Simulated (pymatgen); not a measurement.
# X-ray and neutron powder patterns of FeSe₂

FeSe₂, cubic, space group Pa3̄ (No. 205); a = 5.766 Å (computed by DFT). The two patterns below are simulations from the same structure, for Cu Kα₁ radiation (1.5406 Å) and neutrons of 1.909 Å (without magnetic scattering). The axis Q = 4π sin θ/λ doesn’t depend on the wavelength, so lines of the same planes stand at the same place.

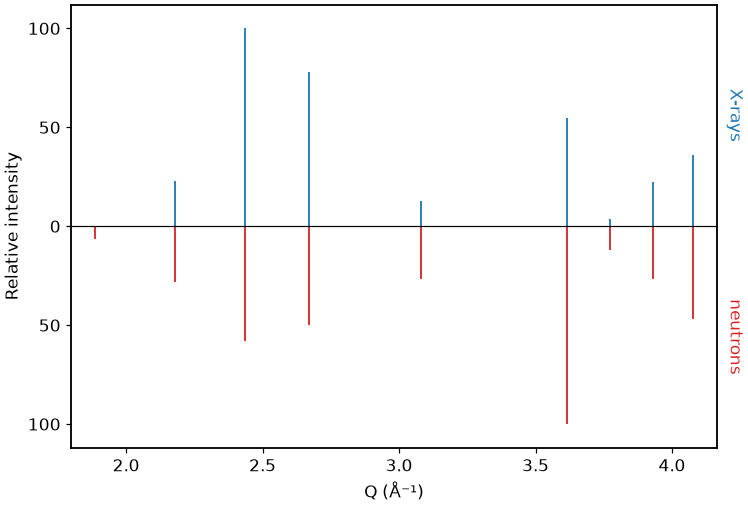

In the range that both cover, (210) (d = 2.579 Å) is the strongest line with X-rays and (311) (d = 1.739 Å) with neutrons. (311) goes from 55 % with X-rays to 100 % with neutrons. (210) goes from 100 % with X-rays to 58 % with neutrons. X-rays scatter from electrons, so Se with 34 of them outweighs Fe with 26, and the atoms' scattering falls off towards high Q. Neutrons scatter from nuclei, without such a fall-off, and with scattering lengths that have nothing to do with the number of electrons: 8.0 fm for Se and 9.4 fm for Fe. The X-ray pattern was computed with B factors of 1.0 to 1.4 Å², the neutron pattern with B factors of 0.6 to 0.7 Å². Both patterns are scaled to their strongest line in the range shown; lines under about 2 % are missing. The run says nothing on whether this crystal structure is the stable one.

Run times and hardware (pymatgen, FeSe2), all on 1 thread of Arm Neoverse V2, shared host:

| run | wall time |
| --- | --- |
| X-ray powder pattern | 1.3 s |
| neutron powder pattern | 1.3 s |
